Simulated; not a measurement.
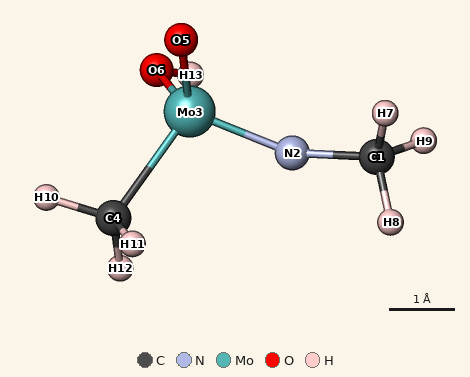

*The input geometry (ball-and-stick view, seen at a tilt; atoms are numbered from 1 in the order of the input). Sticks mark near contacts.*

Bond lengths as drawn: C–H 1.09 to 1.10 Å, C–Mo 2.11 Å, C–N 1.42 Å, H–O 0.96 Å, Mo–N 1.72 Å and Mo–O 1.68 to 1.88 Å.

## Run report: C₂H₇MoNO₂, single-point calculation

System: C₂H₇MoNO₂, SMILES C[N]=[Mo]([CH3])(=[O])[OH].
Method: RKS wB97X-V/cc-pVTZ-DK.

The geometry comes from this level: PBE0-D4/def2-TZVP. Figures and captions count atoms from 1; the log counts them from 0 in places.

**Input file**
```yaml
crystal:
  periodic: [false, false, false]
  atoms:
    - {symbol: C, position_ang: [-1.571463, -0.840829, 1.465624]}
    - {symbol: N, position_ang: [-0.471648, -0.211496, 0.825755]}
    - {symbol: Mo, position_ang: [0.172509, 0.837627, -0.381623]}
    - {symbol: C, position_ang: [1.274187, -0.468373, -1.623459]}
    - {symbol: O, position_ang: [-1.088759, 1.446464, -1.312509]}
    - {symbol: O, position_ang: [1.311167, 2.146323, 0.355085]}
    - {symbol: H, position_ang: [-2.523909, -0.562817, 0.999967]}
    - {symbol: H, position_ang: [-1.459376, -1.928546, 1.405758]}
    - {symbol: H, position_ang: [-1.603450, -0.569256, 2.525939]}
    - {symbol: H, position_ang: [1.711830, 0.112390, -2.441116]}
    - {symbol: H, position_ang: [0.635409, -1.247614, -2.042781]}
    - {symbol: H, position_ang: [2.069236, -0.940265, -1.040464]}
    - {symbol: H, position_ang: [1.564766, 2.191595, 1.278823]}
basis:
  gaussian: {orbitals: cc-pVTZ-DK}
hamiltonian: {xc: {name: wB97X-V}}
output: {forces: true}
```

Hardware: 4 threads of Arm Neoverse V2, 23 GiB of memory available, shared host.

Launch command:
```bash
dft run in.yaml --threads 4 --pin off --events-out ev --progress --plain --max-ram 11315MiB
```

**What the program printed**
```
Functional definition: wB97X-V
  name "wB97X-V"
  cite "Mardirossian & Head-Gordon, Phys. Chem. Chem. Phys. 16, 9904 (2014) doi:10.1039/C3CP54374A"
  cite "Becke, J. Chem. Phys. 107, 8554 (1997) doi:10.1063/1.475007"
  cite "Vydrov & Van Voorhis, J. Chem. Phys. 133, 244103 (2010) doi:10.1063/1.3521275"
  parameter omega = 0.3/bohr
  parameter cx = 0.167
  parameter cx1 = 0.603
  parameter cx2 = 1.194
  parameter css0 = 0.556
  parameter css1 = -0.257
  parameter cos0 = 1.219
  parameter cos1 = -1.850
  parameter b = 6.0
  parameter c = 0.01
  exchange = spin_sum(e_x_unif_sr(omega)*poly(b97_u_x, 1 - cx, cx1, cx2)) + cx*exact_x_sr(omega) + exact_x_lr(omega)
  correlation = spin_sum(e_c_pw_same_spin*poly(b97_u_same, css0, css1))
      + integral(e_c_pw_opposite_spin*poly(b97_u_opposite, cos0, cos1)) + vv10(b, c)
1924 factors; their error is unknown
405 factors; integrals over basis functions are off by at most 1.3e-5 eV
mean field evaluation 1: about -117920.0648 eV, gradient 9.5e1 eV
mean field evaluation 2: about -117862.0806 eV, gradient 2.3e2 eV
mean field evaluation 4: about -117935.0447 eV, gradient 1.2e1 eV
mean field evaluation 8: about -117935.2717 eV, gradient 1.3e-1 eV
mean field evaluation 16: about -117935.4857 eV, gradient 2.3e-3 eV
mean field -117935.48566036 eV, -4334.0491584750 hartree, gradient 8.5e-5 eV, S^2 0.000000; 0 other end points of the search recorded, 0 dependent functions left out
the calculation of the forces begins
reference -117935.48565673 eV, -4334.0491583415 hartree; 42, 42 occupied and 283, 283 virtual orbitals, 1924 factors
Total energy: -117935.48565673 eV, -4334.0491583415 hartree
Relativity: scalar
Atom 0 at    -1.571463    -0.840829     1.465624 Å, force    -0.408292    -0.256707     0.247153 eV/Å
Atom 1 at    -0.471648    -0.211496     0.825755 Å, force     0.527587     0.460272    -0.470339 eV/Å
Atom 2 at     0.172509     0.837627    -0.381623 Å, force    -0.536707    -0.103986     0.146433 eV/Å
Atom 3 at     1.274187    -0.468373    -1.623459 Å, force     0.037815    -0.017278    -0.038908 eV/Å
Atom 4 at    -1.088759     1.446464    -1.312509 Å, force     0.258762    -0.123361     0.179974 eV/Å
Atom 5 at     1.311167     2.146323     0.355085 Å, force     0.036860     0.053921    -0.012064 eV/Å
Atom 6 at    -2.523909    -0.562817     0.999967 Å, force     0.011228     0.009918    -0.009715 eV/Å
Atom 7 at    -1.459376    -1.928546     1.405758 Å, force     0.003061     0.016280    -0.006093 eV/Å
Atom 8 at    -1.603450    -0.569256     2.525939 Å, force     0.005468     0.005462    -0.017158 eV/Å
Atom 9 at     1.711830     0.112390    -2.441116 Å, force     0.019328    -0.015862    -0.015867 eV/Å
Atom 10 at     0.635409    -1.247614    -2.042781 Å, force     0.006873    -0.008522    -0.010470 eV/Å
Atom 11 at     2.069236    -0.940265    -1.040464 Å, force     0.017567    -0.010553    -0.010658 eV/Å
Atom 12 at     1.564766     2.191595     1.278823 Å, force     0.020450    -0.009585     0.017713 eV/Å
Dipole moment:     0.174542    -0.337320     0.532628 e Å
```

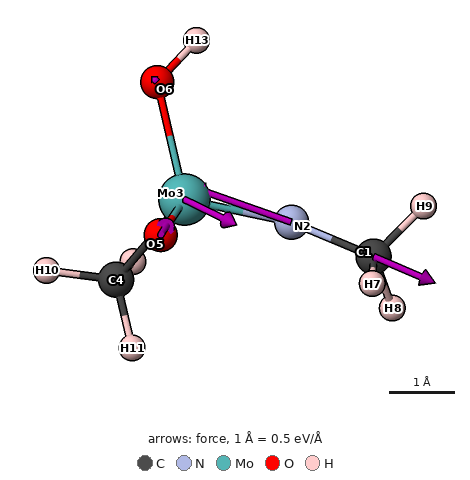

*Forces on the atoms as pink arrows (ball-and-stick view, seen at a tilt; atoms are numbered from 1 in the order of the input); the smallest are left out.*

The largest act on N2 (0.84 eV/Å); Mo3 (0.57 eV/Å); C1 (0.54 eV/Å); O5 (0.34 eV/Å). The geometry is not a stationary point of this energy.

**Key numbers**

```csv
quantity,value
outcome,converged
total energy,−117935.4857 eV
SCF solution under orbital rotations,stable
largest force (length of the vector),0.843 eV/Å
dipole moment,3.14 D
wall time,24 s (CPU time 91 s)
peak memory,1.8 GiB
```
